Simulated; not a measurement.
**Run report: HfS3, geometry relaxation (part 1 of 2)**

- system: HfS3 (P2₁/m, 8 atoms in the cell)
- method: DFT, r2SCAN+rVV10, plane waves, PAW, no spin polarisation

The structure derives from a Materials Project entry. The geometry comes from this level: pbe-d3bj. Figures and captions count atoms from 1; the log counts them from 0 in places.

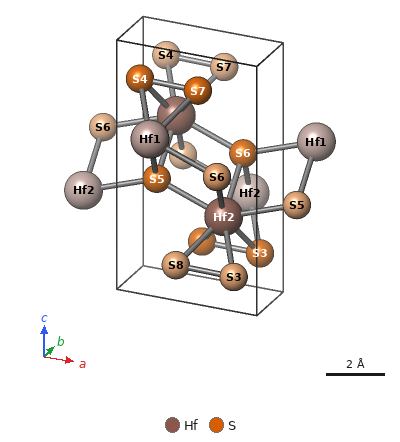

*The input geometry (ball-and-stick view of the cell of the calculation, seen slightly off an axis; neighbours outside the cell are drawn fainter; atoms are numbered from 1 in the order of the input). An atom can appear more than once, as a periodic image.*

### Input
```yaml
crystal:
  lattice:
    - [5.0636909708, 0.0, 0.0245173211]
    - [0.0, 3.5811383262, 0.0]
    - [-1.1459585618, 0.0, 8.8197682252]
  atoms:
    - { symbol: Hf, position: [0.2838204694, 0.75, 0.6562543965] }
    - { symbol: Hf, position: [0.7161795306, 0.25, 0.3437456035] }
    - { symbol: S, position: [0.8810780329, 0.75, 0.1661677404] }
    - { symbol: S, position: [0.1189219671, 0.25, 0.8338322596] }
    - { symbol: S, position: [0.2378406402, 0.25, 0.4452224105] }
    - { symbol: S, position: [0.7621593598, 0.75, 0.5547775895] }
    - { symbol: S, position: [0.5315947636, 0.25, 0.8298134082] }
    - { symbol: S, position: [0.4684052364, 0.75, 0.1701865918] }
kpoints:
  mp_grid: { grid: [6, 6, 4] }
hamiltonian:
  xc: r2scan
  dispersion: rvv10
scf:
  occupations: { method: fermi_dirac, width: 0.02 }
relax:
  f_tol: 0.005
  cell: {}
```

Machine: 4 threads of AMD EPYC (Zen 4), 64 GiB of memory available, shared host.

Launch command:
```bash
dft run input.yaml --threads 4 --pin off --max-ram 5529MiB --backend cpu --events-out ev --progress --plain --runs-dir out
```

### What the program printed
```
Engine: dft, x86_64-unknown-linux-gnu
Pseudopotentials: kind: paw
Pseudopotential: Hf, paw, valence charge 26, recommended cutoff 500 eV (meta_gga), Hf.paw
Pseudopotential: S, paw, valence charge 6, recommended cutoff 500 eV (meta_gga), S.paw
Functional definition: r2SCAN+rVV10
  parameter k0 = 0.174
  parameter k1 = 0.065
  parameter a1 = 4.9479
  exchange = r2scan_x(k0 = k0, k1 = k1, a1 = a1)
  correlation = r2scan_c + rvv10(11.95, 0.0093)
Crystal: 8 atoms, lattice volume = 160.036 Å³
Basis set: ecut = 500 eV, 4065 PW (Γ), exchange–correlation on 180×120×300 points (64 copies of the dense FFT grid, shifted against one another)
Bands: 53, of which v1, the nominal top of the filled ones, is band 44 counted from 1 (43 counted from 0)
Symmetry: 4 space group operations
Space group: P21/m (ITA 11), of the structure as read, at distance tolerance 5.4e-5 Å
k-points: 56 of 144
Non-local potential: Hf, projectors of the file, l = 0: 3, l = 1: 2, l = 2: 2, l = 3: 3
Non-local potential: S, projectors of the file, l = 0: 2, l = 1: 2, l = 2: 2
PAW form: soft (Blöchl's): semilocal exchange-correlation on the pseudo side does not see the compensation charge
rVV10 density: all electrons in the spheres
PAW frozen core: Hf, regenerated for the run's functional (the file was generated under x = pbe(κ = 0.804, μ = 0.2195149727645171), c = pbe(β = 0.06672455060314922))
PAW frozen core: S, regenerated for the run's functional (the file was generated under x = pbe(κ = 0.804, μ = 0.2195149727645171), c = pbe(β = 0.06672455060314922))
PAW one-centre angular grid: Hf, 974 points (default); XC on 160 Gauss nodes
PAW one-centre angular grid: S, 302 points (default); XC on 160 Gauss nodes
Initial density: superposition of atomic densities (neutral atoms: chi_scale 0, normalization atom), corrected by the library's trained network
Initial wavefunctions: pseudopotential atomic-orbital guess
Functional: x = r2scan, c = r2scan + rvv10(b = 11.95, C = 0.0093); τ floored in thin density (d = 2e-4 eV/Å³)
SCF iter   1: F=—  HF=-36902.975886 eV  |F-HF|=—  |Δ(HF+E_count)|=         —  Δρ=7.03e-3  dr2=6.28e-2  dr2_τ=1.58e-1  ethr=1.77e-3  ⟨swp⟩=6.2  Hψ=11378  notcnv=0  defer=1
preconditioner: auto → Resta (q_TF=auto, 2.469 Å⁻¹)  ε∞=5.2  [insulator: Δε(μ)=1.330 eV  Ē_g=12.190 eV  σ=0.020 eV  W_gap=1.00  n_scr=40 (ndim 8)  ℏωp=24.9 eV  f_vac=0.027  D(μ)=0.00/eV (n_scr^D=0)  ε∞_Penn≈5.2]
SCF iter   2: F=—  HF=-36903.087191 eV  |F-HF|=—  |Δ(HF+E_count)|=   1.11e-1  Δρ=4.24e-3  dr2=3.24e-2  dr2_τ=2.33e-3  ethr=7.14e-5  ⟨swp⟩=2.8  Hψ=6335  notcnv=0  defer=207
SCF iter   3: F=—  HF=-36903.083727 eV  |F-HF|=—  |Δ(HF+E_count)|=   3.46e-3  Δρ=2.58e-3  dr2=8.04e-3  dr2_τ=6.24e-4  ethr=3.68e-5  ⟨swp⟩=2.7  Hψ=4995  notcnv=0  defer=151
automatic band count: iteration 3 solves 52 bands in place of 53: the levels show a gap, and the empty bands left out lie too high to hold charge; the band table lists the bands solved (type scf.n_extra_bands for more)
SCF iter   4: F=—  HF=-36903.085279 eV  |F-HF|=—  |Δ(HF+E_count)|=   1.55e-3  Δρ=1.10e-3  dr2=1.75e-3  dr2_τ=8.01e-5  ethr=9.14e-6  ⟨swp⟩=3.0  Hψ=5368  notcnv=0  defer=151
SCF iter   5: F=—  HF=-36903.085495 eV  |F-HF|=—  |Δ(HF+E_count)|=   2.15e-4  Δρ=2.36e-4  dr2=8.90e-5  dr2_τ=3.35e-6  ethr=1.98e-6  ⟨swp⟩=2.0  Hψ=3766  notcnv=0  defer=151
SCF iter   6: F=—  HF=-36903.085598 eV  |F-HF|=—  |Δ(HF+E_count)|=   1.03e-4  Δρ=3.46e-5  dr2=3.12e-6  dr2_τ=1.35e-7  ethr=1.01e-7  ⟨swp⟩=3.0  Hψ=5237  notcnv=0  defer=151
SCF iter   7: F=—  HF=-36903.085599 eV  |F-HF|=—  |Δ(HF+E_count)|=   8.53e-7  Δρ=8.62e-6  dr2=1.86e-7  dr2_τ=1.06e-8  ethr=3.54e-9  ⟨swp⟩=2.0  Hψ=3761  notcnv=0  defer=151
SCF iter   8: F=-36903.085599 eV  HF=-36903.085599 eV  |F-HF|=2.74e-8  |Δ(HF+E_count)|=   3.42e-9  Δρ=2.96e-6  dr2=2.49e-8  dr2_τ=3.08e-9  ethr=1.14e-10  ⟨swp⟩=4.1  Hψ=10340  notcnv=0
SCF 1 converged in 8 iterations: F = -36903.085599 eV  dr2 = 2.49e-8
  greatest PAW one-centre occupation: 0.998 electrons in one spin orbital (limit 2), on the Hf atom at site 1 (counted from 0), in its partial waves of l = 3
relax step   1: F+E_penalty+E_count = -36903.08559854 eV  Δ(F+E_penalty+E_count) = +0.000e0 eV  max|allowed force component| = 2.406e-1 eV/Å  Δτ_max = 0.0000 Å  P = +0.696 GPa  Ω = 160.036 Å³  (8 SCF iters, dr2 threshold 1.00e-7 eV, accepted)
Crystal: 8 atoms, lattice volume = 168.234 Å³
Basis set: ecut = 500 eV, 4287 PW (Γ), exchange–correlation on 180×120×300 points (64 copies of the dense FFT grid, shifted against one another)
rVV10 density: all electrons in the spheres
Initial density: handed on by an earlier stage of this run
Initial wavefunctions: those handed on with the density
iter 1 solved again at ethr=3.95e-4 eV; its pass at ethr=3.10e-3 eV (dr2=3.48e-1 eV) is discarded
SCF iter   1: F=—  HF=-36902.781534 eV  |F-HF|=—  |Δ(HF+E_count)|=         —  Δρ=8.58e-3  dr2=3.60e-1  dr2_τ=3.78e-1  ethr=3.95e-4  ⟨swp⟩=1.5  Hψ=14094  notcnv=0
automatic band count: iteration 1 solves 51 bands in place of 53: the levels show a gap, and the empty bands left out lie too high to hold charge; the band table lists the bands solved (type scf.n_extra_bands for more)
preconditioner: auto → Resta (q_TF=auto, 2.449 Å⁻¹)  ε∞=5.3  [insulator: Δε(μ)=1.553 eV  Ē_g=11.677 eV  σ=0.020 eV  W_gap=1.00  n_scr=40 (ndim 8)  ℏωp=24.3 eV  f_vac=0.074  D(μ)=0.00/eV (n_scr^D=0)  ε∞_Penn≈5.3]
SCF iter   2: F=—  HF=-36903.072570 eV  |F-HF|=—  |Δ(HF+E_count)|=   2.91e-1  Δρ=4.32e-3  dr2=4.34e-2  dr2_τ=3.06e-3  ethr=3.95e-4  ⟨swp⟩=3.2  Hψ=4868  notcnv=0
SCF iter   3: F=—  HF=-36903.067681 eV  |F-HF|=—  |Δ(HF+E_count)|=   4.89e-3  Δρ=1.70e-3  dr2=6.03e-3  dr2_τ=4.06e-4  ethr=4.93e-5  ⟨swp⟩=3.2  Hψ=5308  notcnv=0  defer=1
SCF iter   4: F=—  HF=-36903.067227 eV  |F-HF|=—  |Δ(HF+E_count)|=   4.54e-4  Δρ=8.03e-4  dr2=1.15e-3  dr2_τ=7.77e-5  ethr=6.85e-6  ⟨swp⟩=2.1  Hψ=5696  notcnv=0  defer=3
SCF iter   5: F=—  HF=-36903.067030 eV  |F-HF|=—  |Δ(HF+E_count)|=   1.97e-4  Δρ=2.93e-4  dr2=1.85e-4  dr2_τ=7.94e-6  ethr=1.31e-6  ⟨swp⟩=2.0  Hψ=5165  notcnv=0  defer=3
SCF iter   6: F=—  HF=-36903.067185 eV  |F-HF|=—  |Δ(HF+E_count)|=   1.55e-4  Δρ=8.55e-5  dr2=1.32e-5  dr2_τ=1.01e-6  ethr=2.10e-7  ⟨swp⟩=2.0  Hψ=4866  notcnv=0  defer=3
SCF iter   7: F=-36903.067191 eV  HF=-36903.067191 eV  |F-HF|=1.86e-7  |Δ(HF+E_count)|=   5.64e-6  Δρ=1.98e-5  dr2=7.90e-7  dr2_τ=7.96e-8  ethr=9.09e-10  ⟨swp⟩=3.7  Hψ=12082  notcnv=0
SCF 2 converged in 7 iterations: F = -36903.067191 eV  dr2 = 7.90e-7
relax step   2: F+E_penalty+E_count = -36903.06719124 eV  Δ(F+E_penalty+E_count) = +1.841e-2 eV  max|allowed force component| = 1.819e-1 eV/Å  Δτ_max = 0.0944 Å  P = -0.641 GPa  Ω = 168.234 Å³  energy of the carried Pulay correction = -9.235e-4 eV  (7 SCF iters, dr2 threshold 8.00e-7 eV, rejected (line search))
Crystal: 8 atoms, lattice volume = 163.716 Å³
Basis set: ecut = 500 eV, 4169 PW (Γ), exchange–correlation on 180×120×300 points (64 copies of the dense FFT grid, shifted against one another)
rVV10 density: all electrons in the spheres
iter 1 solved again at ethr=1.57e-4 eV; its pass at ethr=3.10e-3 eV (dr2=1.38e-1 eV) is discarded
SCF iter   1: F=—  HF=-36903.085309 eV  |F-HF|=—  |Δ(HF+E_count)|=         —  Δρ=5.43e-3  dr2=1.43e-1  dr2_τ=1.57e-1  ethr=1.57e-4  ⟨swp⟩=1.6  Hψ=13771  notcnv=0
automatic band count: iteration 1 solves 51 bands in place of 53: the levels show a gap, and the empty bands left out lie too high to hold charge; the band table lists the bands solved (type scf.n_extra_bands for more)
preconditioner: auto → Resta (q_TF=auto, 2.460 Å⁻¹)  ε∞=5.4  [insulator: Δε(μ)=1.417 eV  Ē_g=11.736 eV  σ=0.020 eV  W_gap=1.00  n_scr=40 (ndim 8)  ℏωp=24.6 eV  f_vac=0.036  D(μ)=0.00/eV (n_scr^D=0)  ε∞_Penn≈5.4]
SCF iter   2: F=—  HF=-36903.100238 eV  |F-HF|=—  |Δ(HF+E_count)|=   1.49e-2  Δρ=2.90e-3  dr2=1.35e-2  dr2_τ=1.31e-3  ethr=1.57e-4  ⟨swp⟩=3.1  Hψ=4459  notcnv=0  defer=1
SCF iter   3: F=—  HF=-36903.099500 eV  |F-HF|=—  |Δ(HF+E_count)|=   7.39e-4  Δρ=1.19e-3  dr2=2.36e-3  dr2_τ=1.59e-4  ethr=1.54e-5  ⟨swp⟩=2.3  Hψ=5058  notcnv=0  defer=1
SCF iter   4: F=—  HF=-36903.099405 eV  |F-HF|=—  |Δ(HF+E_count)|=   9.48e-5  Δρ=5.15e-4  dr2=4.15e-4  dr2_τ=3.04e-5  ethr=2.68e-6  ⟨swp⟩=2.0  Hψ=5577  notcnv=0  defer=2
SCF iter   5: F=—  HF=-36903.099336 eV  |F-HF|=—  |Δ(HF+E_count)|=   6.84e-5  Δρ=1.85e-4  dr2=6.46e-5  dr2_τ=2.22e-6  ethr=4.72e-7  ⟨swp⟩=2.0  Hψ=5197  notcnv=0  defer=2
SCF iter   6: F=—  HF=-36903.099354 eV  |F-HF|=—  |Δ(HF+E_count)|=   1.72e-5  Δρ=4.38e-5  dr2=3.85e-6  dr2_τ=2.34e-7  ethr=7.34e-8  ⟨swp⟩=2.0  Hψ=4863  notcnv=0  defer=2
SCF iter   7: F=—  HF=-36903.099446 eV  |F-HF|=—  |Δ(HF+E_count)|=   9.28e-5  Δρ=1.05e-5  dr2=2.35e-7  dr2_τ=3.00e-8  ethr=4.38e-9  ⟨swp⟩=2.0  Hψ=3861  notcnv=0  defer=2
SCF iter   8: F=—  HF=-36903.099446 eV  |F-HF|=—  |Δ(HF+E_count)|=   4.34e-8  Δρ=2.85e-6  dr2=1.56e-8  dr2_τ=7.63e-10  ethr=2.67e-10  ⟨swp⟩=2.0  Hψ=4164  notcnv=0  defer=2
SCF iter   9: F=—  HF=-36903.099446 eV  |F-HF|=—  |Δ(HF+E_count)|=   8.18e-9  Δρ=5.62e-7  dr2=6.41e-10  dr2_τ=3.68e-11  ethr=1.78e-11  ⟨swp⟩=2.0  Hψ=4869  notcnv=0  defer=2
SCF iter  10: F=-36903.099446 eV  HF=-36903.099446 eV  |F-HF|=2.18e-11  |Δ(HF+E_count)|=  4.22e-10  Δρ=1.34e-7  dr2=3.59e-11  dr2_τ=1.70e-12  ethr=1.00e-12  ⟨swp⟩=5.0  Hψ=11875  notcnv=0
SCF 3 converged in 10 iterations: F = -36903.099446 eV  dr2 = 3.59e-11
relax step   3: F+E_penalty+E_count = -36903.09944639 eV  Δ(F+E_penalty+E_count) = -1.385e-2 eV  max|allowed force component| = 9.146e-2 eV/Å  Δτ_max = 0.0347 Å  P = -0.192 GPa  Ω = 163.716 Å³  energy of the carried Pulay correction = -4.203e-4 eV  (10 SCF iters, accepted)
Crystal: 8 atoms, lattice volume = 163.577 Å³
rVV10 density: all electrons in the spheres
iter 1 solved again at ethr=2.70e-6 eV; its pass at ethr=3.10e-3 eV (dr2=2.38e-3 eV) is discarded
SCF iter   1: F=—  HF=-36903.096396 eV  |F-HF|=—  |Δ(HF+E_count)|=         —  Δρ=1.07e-3  dr2=2.10e-3  dr2_τ=1.05e-2  ethr=2.70e-6  ⟨swp⟩=2.0  Hψ=12023  notcnv=0
automatic band count: iteration 1 solves 51 bands in place of 53: the levels show a gap, and the empty bands left out lie too high to hold charge; the band table lists the bands solved (type scf.n_extra_bands for more)
preconditioner: auto → Resta (q_TF=auto, 2.460 Å⁻¹)  ε∞=5.4  [insulator: Δε(μ)=1.431 eV  Ē_g=11.738 eV  σ=0.020 eV  W_gap=1.00  n_scr=40 (ndim 8)  ℏωp=24.6 eV  f_vac=0.041  D(μ)=0.00/eV (n_scr^D=0)  ε∞_Penn≈5.4]
SCF iter   2: F=—  HF=-36903.100591 eV  |F-HF|=—  |Δ(HF+E_count)|=   4.19e-3  Δρ=5.39e-4  dr2=3.34e-4  dr2_τ=2.51e-5  ethr=2.39e-6  ⟨swp⟩=2.2  Hψ=5721  notcnv=0  defer=1
SCF iter   3: F=—  HF=-36903.100671 eV  |F-HF|=—  |Δ(HF+E_count)|=   8.00e-5  Δρ=1.37e-4  dr2=1.99e-5  dr2_τ=2.70e-6  ethr=3.80e-7  ⟨swp⟩=3.0  Hψ=5224  notcnv=0
SCF iter   4: F=—  HF=-36903.100673 eV  |F-HF|=—  |Δ(HF+E_count)|=   1.66e-6  Δρ=5.75e-5  dr2=4.57e-6  dr2_τ=5.49e-7  ethr=2.27e-8  ⟨swp⟩=2.0  Hψ=5320  notcnv=0
SCF iter   5: F=—  HF=-36903.100671 eV  |F-HF|=—  |Δ(HF+E_count)|=   1.63e-6  Δρ=1.75e-5  dr2=6.02e-7  dr2_τ=4.01e-8  ethr=5.20e-9  ⟨swp⟩=2.0  Hψ=5319  notcnv=0
SCF iter   6: F=-36903.100671 eV  HF=-36903.100671 eV  |F-HF|=2.93e-8  |Δ(HF+E_count)|=   2.39e-7  Δρ=7.12e-6  dr2=6.85e-8  dr2_τ=2.86e-9  ethr=5.94e-10  ⟨swp⟩=4.0  Hψ=10468  notcnv=0
SCF 4 converged in 6 iterations: F = -36903.100671 eV  dr2 = 6.85e-8
relax step   4: F+E_penalty+E_count = -36903.10067116 eV  Δ(F+E_penalty+E_count) = -1.225e-3 eV  max|allowed force component| = 2.373e-2 eV/Å  Δτ_max = 0.0095 Å  P = +0.017 GPa  Ω = 163.577 Å³  energy of the carried Pulay correction = -4.046e-4 eV  (6 SCF iters, dr2 threshold 5.23e-7 eV, accepted)
Crystal: 8 atoms, lattice volume = 163.538 Å³
Basis set: ecut = 500 eV, 4165 PW (Γ), exchange–correlation on 180×120×300 points (64 copies of the dense FFT grid, shifted against one another)
rVV10 density: all electrons in the spheres
iter 1 solved again at ethr=1.61e-7 eV; its pass at ethr=3.10e-3 eV (dr2=1.42e-4 eV) is discarded
SCF iter   1: F=—  HF=-36903.100373 eV  |F-HF|=—  |Δ(HF+E_count)|=         —  Δρ=2.71e-4  dr2=1.27e-4  dr2_τ=6.71e-4  ethr=1.61e-7  ⟨swp⟩=2.1  Hψ=12768  notcnv=0
automatic band count: iteration 1 solves 51 bands in place of 53: the levels show a gap, and the empty bands left out lie too high to hold charge; the band table lists the bands solved (type scf.n_extra_bands for more)
preconditioner: auto → Resta (q_TF=auto, 2.461 Å⁻¹)  ε∞=5.4  [insulator: Δε(μ)=1.433 eV  Ē_g=11.734 eV  σ=0.020 eV  W_gap=1.00  n_scr=40 (ndim 8)  ℏωp=24.6 eV  f_vac=0.040  D(μ)=0.00/eV (n_scr^D=0)  ε∞_Penn≈5.4]
SCF iter   2: F=—  HF=-36903.100635 eV  |F-HF|=—  |Δ(HF+E_count)|=   2.61e-4  Δρ=1.33e-4  dr2=2.21e-5  dr2_τ=1.74e-6  ethr=1.45e-7  ⟨swp⟩=2.0  Hψ=5314  notcnv=0
SCF iter   3: F=—  HF=-36903.100723 eV  |F-HF|=—  |Δ(HF+E_count)|=   8.89e-5  Δρ=3.56e-5  dr2=2.07e-6  dr2_τ=2.71e-7  ethr=2.51e-8  ⟨swp⟩=2.0  Hψ=5200  notcnv=0
SCF iter   4: F=—  HF=-36903.100723 eV  |F-HF|=—  |Δ(HF+E_count)|=   3.63e-7  Δρ=1.53e-5  dr2=2.98e-7  dr2_τ=2.29e-8  ethr=2.35e-9  ⟨swp⟩=2.0  Hψ=5316  notcnv=0
SCF iter   5: F=—  HF=-36903.100723 eV  |F-HF|=—  |Δ(HF+E_count)|=   2.29e-8  Δρ=5.71e-6  dr2=4.92e-8  dr2_τ=4.23e-9  ethr=3.39e-10  ⟨swp⟩=2.0  Hψ=5253  notcnv=0
SCF iter   6: F=-36903.100723 eV  HF=-36903.100723 eV  |F-HF|=1.43e-9  |Δ(HF+E_count)|=   7.10e-9  Δρ=1.80e-6  dr2=4.44e-9  dr2_τ=2.07e-10  ethr=4.11e-11  ⟨swp⟩=4.0  Hψ=10474  notcnv=0
SCF 5 converged in 6 iterations: F = -36903.100723 eV  dr2 = 4.44e-9
relax step   5: F+E_penalty+E_count = -36903.10072306 eV  Δ(F+E_penalty+E_count) = -5.190e-5 eV  max|allowed force component| = 8.939e-3 eV/Å  Δτ_max = 0.0019 Å  P = +0.037 GPa  Ω = 163.538 Å³  energy of the carried Pulay correction = -4.002e-4 eV  (6 SCF iters, dr2 threshold 3.62e-8 eV, accepted)
Crystal: 8 atoms, lattice volume = 163.559 Å³
rVV10 density: all electrons in the spheres
iter 1 solved again at ethr=3.28e-8 eV; its pass at ethr=3.10e-3 eV (dr2=2.89e-5 eV) is discarded
```

Time and hardware: the r2SCAN+rVV10 relaxation behind this (8 atoms in its input) took 69 s of wall time on 4 threads of AMD EPYC 9R14 (Zen 4). The machine was shared, and the program was a development build.
